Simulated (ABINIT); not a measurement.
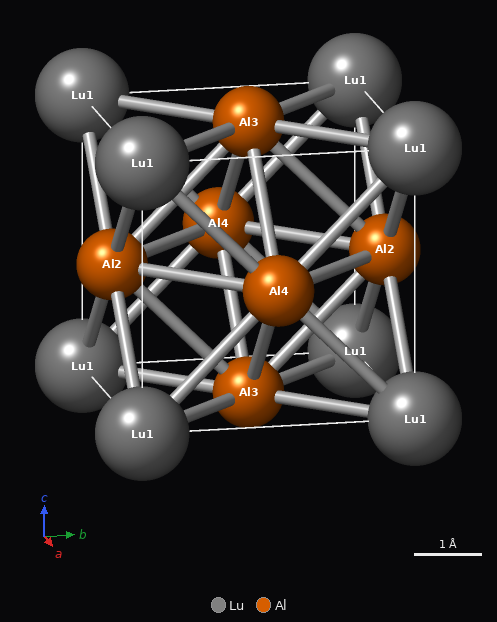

*The structure (ball-and-stick view of the cell of the calculation, seen slightly off an axis; atoms are numbered from 1 in the order of the input). An atom can appear more than once, as a periodic image.*

Near neighbours in the periodic cell (some may lie outside the picture): Lu has 12 Al at 2.95 Å; Al has 8 Al at 2.95 Å and 4 Lu at 2.95 Å.

LuAl$_{3}$: positron calculation (part 1 of 2)

The run: positron calculation of LuAl$_{3}$ (4 atoms in the cell). Method and program: Kohn-Sham DFT of a periodic cell, PBEsol, JTH PAW PBE v2.0, no spin polarisation (ABINIT 10.8.3).

The structure derives from a Materials Project entry.

Input
```
# Datasets
ndtset 2

# Pseudopotentials
pp_dirpath "./"
pseudos "Lu.GGA_PBE-JTH.xml, Al.GGA_PBE-JTH.xml"

# Structure
acell 3*1.0 Angstrom
rprim
     4.1685422600     0.0000000000     0.0000000000
     0.0000000000     4.1685422600     0.0000000000
     0.0000000000     0.0000000000     4.1685422600
ntypat 2
znucl 71 13
natom 4
typat 1 2 2 2
xred
            0.0            0.0            0.0
            1/2            0.0            1/2
            1/2            1/2            0.0
            0.0            1/2            1/2

# Plane-wave basis
ecut 17.0
pawecutdg 34.0

# Exchange and correlation
ixc -116133

# SCF cycle
nstep 80

# Output
iomode 3
prteig 0
prtebands 0
prtwf 0

# Dataset 1: electrons
kptopt1 1
ngkpt1 5 5 5
nshiftk1 1
shiftk1 0.0 0.0 0.0
nband1 21
occopt1 7
tsmear1 0.2 eV
tolvrs1 1.0e-10
prtden1 1

# Dataset 2: positron in the electrons' density
positron2 1
ixcpositron2 3
getden2 1
kptopt2 0
nkpt2 1
kpt2 0.0 0.0 0.0
nband2 1
occopt2 2
occ2 1.0
posocc2 1.0
toldfe2 1.0e-7
nline2 10
nnsclo2 2
optforces2 0
optstress2 0
prtden2 0
```

Run on 1 thread of Intel Xeon (Granite Rapids), 32 GiB of memory available, shared host.

Launch command:
```bash
abinit run.abi > log 2>&1
```

Output
```
.Version 10.8.3 of ABINIT
 DATASET    1 : space group Pm -3 m (#221); Bravais cP (primitive cubic)
================================================================================
 Values of the parameters that define the memory need for DATASET  1.
     intxc =       0    ionmov =       0      iscf =      17    lmnmax =      32
     lnmax =       8     mgfft =      30  mpssoang =       4    mqgrid =    3001
     natom =       4  nloc_mem =       2    nspden =       1   nspinor =       1
    nsppol =       1      nsym =      48    n1xccc =       1    ntypat =       2
    occopt =       7   xclevel =       2
       mpw =        1651          nfft =       27000          nkpt =          10
 PAW method is used; the additional fine FFT grid is defined by:
   mgfftf=        45    nfftf =     91125
================================================================================
================================================================================

 DATASET    2 : space group Pm -3 m (#221); Bravais cP (primitive cubic)
================================================================================
 Values of the parameters that define the memory need for DATASET  2.
     intxc =       0    ionmov =       0      iscf =      17    lmnmax =      32
     lnmax =       8     mgfft =      30  mpssoang =       4    mqgrid =    3001
     natom =       4  nloc_mem =       2    nspden =       1   nspinor =       1
    nsppol =       1      nsym =      48    n1xccc =       1    ntypat =       2
    occopt =       2   xclevel =       2
       mpw =         824          nfft =       27000          nkpt =           1
 PAW method is used; the additional fine FFT grid is defined by:
   mgfftf=        45    nfftf =     91125
================================================================================
================================================================================

--------------------------------------------------------------------------------
------------- Echo of variables that govern the present computation ------------
--------------------------------------------------------------------------------
 -outvars: echo values of preprocessed input variables --------
            acell      1.8897261259E+00  1.8897261259E+00  1.8897261259E+00 Bohr
              amu      1.74967000E+02  2.69815390E+01
             ecut      1.70000000E+01 Hartree
           getden1          0
           getden2          1
              ixc     -116133
      ixcpositron1          1
      ixcpositron2          3
           jdtset        1    2
           kptopt1          1
           kptopt2          0
         kptrlatt        5    0    0      0    5    0      0    0    5
          kptrlen1     3.93870161E+01
          kptrlen2     3.00000000E+01
            natom           4
            nband1         21
            nband2          1
           ndtset           2
            ngfft          30      30      30
          ngfftdg          45      45      45
             nkpt1         10
             nkpt2          1
            nline1          4
            nline2         10
           nnsclo1          0
           nnsclo2          2
            nstep          80
             nsym          48
           ntypat           2
           occopt1          7
           occopt2          2
        optforces1          2
        optforces2          0
        optstress1          1
        optstress2          0
        pawecutdg      3.40000000E+01 Hartree
         positron1          0
         positron2          1
           prtden1          1
           prtden2          0
        prtebands           0
           prteig           0
            prtwf           0
            rprim      4.1685422600E+00  0.0000000000E+00  0.0000000000E+00
                       0.0000000000E+00  4.1685422600E+00  0.0000000000E+00
                       0.0000000000E+00  0.0000000000E+00  4.1685422600E+00
           shiftk1     0.00000000E+00  0.00000000E+00  0.00000000E+00
           shiftk2     5.00000000E-01  5.00000000E-01  5.00000000E-01
          spgroup         221
           toldfe1     0.00000000E+00 Hartree
           toldfe2     1.00000000E-07 Hartree
           tolvrs1     1.00000000E-10
           tolvrs2     0.00000000E+00
           tsmear1     7.34986444E-03 Hartree
           tsmear2     1.00000000E-02 Hartree
            typat      1  2  2  2
           useylm           1
           xangst      0.0000000000E+00  0.0000000000E+00  0.0000000000E+00
                       2.0842711300E+00  0.0000000000E+00  2.0842711300E+00
                       2.0842711300E+00  2.0842711300E+00  0.0000000000E+00
                       0.0000000000E+00  2.0842711300E+00  2.0842711300E+00
            xcart      0.0000000000E+00  0.0000000000E+00  0.0000000000E+00
                       3.9387016078E+00  0.0000000000E+00  3.9387016078E+00
                       3.9387016078E+00  3.9387016078E+00  0.0000000000E+00
                       0.0000000000E+00  3.9387016078E+00  3.9387016078E+00
             xred      0.0000000000E+00  0.0000000000E+00  0.0000000000E+00
                       5.0000000000E-01  0.0000000000E+00  5.0000000000E-01
                       5.0000000000E-01  5.0000000000E-01  0.0000000000E+00
                       0.0000000000E+00  5.0000000000E-01  5.0000000000E-01
            znucl       71.00000   13.00000

================================================================================

 chkinp: Checking input parameters for consistency, jdtset=   1.

 chkinp: Checking input parameters for consistency, jdtset=   2.

================================================================================
== DATASET  1 ==================================================================

--- !DatasetInfo
iteration_state: {dtset: 1, }
dimensions: {natom: 4, nkpt: 10, mband: 21, nsppol: 1, nspinor: 1, nspden: 1, mpw: 1651, }
cutoff_energies: {ecut:  17.0, pawecutdg:  34.0, }
electrons: {nelect:   3.40000000E+01, charge:   0.00000000E+00, occopt:   7.00000000E+00, tsmear:   7.34986444E-03, }
meta: {optdriver: 0, ionmov: 0, optcell: 0, iscf: 17, paral_kgb: 0, }
...

 Real(R)+Recip(G) space primitive vectors, cartesian coordinates (Bohr,Bohr^-1):
 R(1)=  7.8774032  0.0000000  0.0000000  G(1)=  0.1269454  0.0000000  0.0000000
 R(2)=  0.0000000  7.8774032  0.0000000  G(2)=  0.0000000  0.1269454  0.0000000
 R(3)=  0.0000000  0.0000000  7.8774032  G(3)=  0.0000000  0.0000000  0.1269454
 Unit cell volume ucvol=  4.8882029E+02 bohr^3
 Angles (23,13,12)=  9.00000000E+01  9.00000000E+01  9.00000000E+01 degrees

 Coarse grid specifications (used for wave-functions):

 getcut: wavevector=  0.0000  0.0000  0.0000  ngfft=  30  30  30
         ecut(hartree)=     17.000   => boxcut(ratio)=   2.05186

 Fine grid specifications (used for densities):

 getcut: wavevector=  0.0000  0.0000  0.0000  ngfft=  45  45  45
         ecut(hartree)=     34.000   => boxcut(ratio)=   2.12797

--- Pseudopotential description ------------------------------------------------
- pspini: atom type   1  psp file is ./Lu.GGA_PBE-JTH.xml
 Pseudopotential format is: paw10
 basis_size (lnmax)=  8 (lmn_size= 32), orbitals=   0   0   1   1   2   2   3   3
 Spheres core radius: rc_sph= 2.50723334
 Shapefunction is SIN type: shapef(r)=[sin(pi*r/rshp)/(pi*r/rshp)]**2
 Radius for shape functions =  2.31030136
 Compensation charge density is not taken into account in XC energy/potential

- pspini: atom type   2  psp file is ./Al.GGA_PBE-JTH.xml
 Pseudopotential format is: paw10
 basis_size (lnmax)=  4 (lmn_size=  8), orbitals=   0   0   1   1
 Spheres core radius: rc_sph= 1.90363307
 Shapefunction is SIN type: shapef(r)=[sin(pi*r/rshp)/(pi*r/rshp)]**2
 Radius for shape functions =  1.60786206
 Compensation charge density is not taken into account in XC energy/potential

   2.16481857E+03                                ecore*ucvol(ha*bohr**3)
--------------------------------------------------------------------------------

================================================================================

--- !BeginCycle
iteration_state: {dtset: 1, }
solver: {iscf: 17, nstep: 80, nline: 4, wfoptalg: 10, }
tolerances: {tolvrs: 1.00E-10, }
...

     iter   Etot(hartree)      deltaE(h)  residm     nres2
 ETOT  1  -281.89166242481    -2.819E+02 1.414E+01 2.103E+01
 ETOT  2  -284.01882635675    -2.127E+00 2.621E-01 1.447E+01
 ETOT  3  -284.02950552471    -1.068E-02 2.989E-01 1.194E+00
 ETOT  4  -284.03234525512    -2.840E-03 1.517E-01 2.483E+00
 ETOT  5  -284.02102095027     1.132E-02 1.854E-01 1.001E-02
 ETOT  6  -284.02586090752    -4.840E-03 1.356E-02 2.647E-02
 ETOT  7  -284.02651443794    -6.535E-04 3.332E-03 3.932E-02
 ETOT  8  -284.02605507605     4.594E-04 2.303E-03 4.108E-02
 ETOT  9  -284.02571632461     3.388E-04 1.134E-03 2.849E-03
 ETOT 10  -284.02579233564    -7.601E-05 6.652E-04 1.360E-03
 ETOT 11  -284.02579998087    -7.645E-06 1.702E-04 1.409E-03
 ETOT 12  -284.02578521760     1.476E-05 5.117E-05 8.082E-04
 ETOT 13  -284.02583232502    -4.711E-05 3.147E-04 2.595E-03
 ETOT 14  -284.02579558785     3.674E-05 1.236E-04 1.315E-03
 ETOT 15  -284.02578396044     1.163E-05 1.619E-05 8.640E-04
 ETOT 16  -284.02577661995     7.340E-06 4.791E-05 5.180E-04
 ETOT 17  -284.02580002392    -2.340E-05 4.679E-05 1.547E-03
 ETOT 18  -284.02578662385     1.340E-05 1.096E-04 5.355E-04
 ETOT 19  -284.02581456653    -2.794E-05 8.259E-05 1.230E-03
 ETOT 20  -284.02577223819     4.233E-05 2.278E-04 1.603E-04
 ETOT 21  -284.02576932845     2.910E-06 4.893E-05 1.435E-05
 ETOT 22  -284.02576968796    -3.595E-07 2.856E-06 8.527E-06
 ETOT 23  -284.02576986940    -1.814E-07 1.319E-05 5.542E-06
 ETOT 24  -284.02576983877     3.064E-08 9.712E-07 3.539E-06
 ETOT 25  -284.02576984289    -4.121E-09 2.294E-06 3.976E-06
 ETOT 26  -284.02576985912    -1.623E-08 8.550E-07 5.172E-06
 ETOT 27  -284.02576984405     1.507E-08 2.097E-06 4.220E-06
 ETOT 28  -284.02576982079     2.326E-08 8.503E-07 2.577E-06
 ETOT 29  -284.02576981465     6.138E-09 7.805E-07 2.085E-06
 ETOT 30  -284.02576978402     3.063E-08 6.810E-07 2.907E-07
 ETOT 31  -284.02576978295     1.070E-09 4.426E-07 6.484E-08
 ETOT 32  -284.02576978430    -1.345E-09 7.951E-08 1.896E-08
 ETOT 33  -284.02576978567    -1.374E-09 2.122E-07 5.564E-09
 ETOT 34  -284.02576978659    -9.164E-10 3.556E-08 3.015E-09
 ETOT 35  -284.02576978654     4.496E-11 1.026E-07 5.407E-10
 ETOT 36  -284.02576978655    -5.400E-12 1.734E-08 1.888E-10
 ETOT 37  -284.02576978655    -3.581E-12 4.809E-08 3.477E-11

 At SCF step   37       nres2   =  3.48E-11 < tolvrs=  1.00E-10 =>converged.

 Cartesian components of stress tensor (hartree/bohr^3)
  sigma(1 1)=  5.17782639E-05  sigma(3 2)=  0.00000000E+00
  sigma(2 2)=  5.17782639E-05  sigma(3 1)=  0.00000000E+00
  sigma(3 3)=  5.17782639E-05  sigma(2 1)=  0.00000000E+00

--- !ResultsGS
iteration_state: {dtset: 1, }
comment   : Summary of ground state results
lattice_vectors:
- [  7.8774032,   0.0000000,   0.0000000, ]
- [  0.0000000,   7.8774032,   0.0000000, ]
- [  0.0000000,   0.0000000,   7.8774032, ]
lattice_lengths: [   7.87740,    7.87740,    7.87740, ]
lattice_angles: [ 90.000,  90.000,  90.000, ] # degrees, (23, 13, 12)
lattice_volume:   4.8882029E+02
convergence: {deltae: -3.581E-12, res2:  3.477E-11, residm:  4.809E-08, diffor: null, }
etotal    :  -2.84025770E+02
entropy   :   0.00000000E+00
fermie    :   3.15128046E-01
cartesian_stress_tensor: # hartree/bohr^3
- [  5.17782639E-05,   0.00000000E+00,   0.00000000E+00, ]
- [  0.00000000E+00,   5.17782639E-05,   0.00000000E+00, ]
- [  0.00000000E+00,   0.00000000E+00,   5.17782639E-05, ]
pressure_GPa:  -1.5234E+00
xred      :
- [  0.0000E+00,   0.0000E+00,   0.0000E+00, Lu]
- [  5.0000E-01,   0.0000E+00,   5.0000E-01, Al]
- [  5.0000E-01,   5.0000E-01,   0.0000E+00, Al]
- [  0.0000E+00,   5.0000E-01,   5.0000E-01, Al]
cartesian_forces: # hartree/bohr
- [ -0.00000000E+00,  -0.00000000E+00,  -0.00000000E+00, ]
- [ -0.00000000E+00,  -0.00000000E+00,  -0.00000000E+00, ]
- [ -0.00000000E+00,  -0.00000000E+00,  -0.00000000E+00, ]
- [ -0.00000000E+00,  -0.00000000E+00,  -0.00000000E+00, ]
force_length_stats: {min:   0.00000000E+00, max:   0.00000000E+00, mean:   0.00000000E+00, }
...

 Integrated electronic density in atomic spheres:
 ------------------------------------------------
 Atom  Sphere_radius  Integrated_density
    1        2.50723         22.90873349
    2        1.90363          0.73959626
    3        1.90363          0.73959626
    4        1.90363          0.73959626

================================================================================

 ----iterations are completed or convergence reached----
```

The ABINIT run behind this (4 atoms in its input) took 24 s of wall time on one thread of Intel Xeon 6975P-C (Granite Rapids). The machine was shared with other jobs.
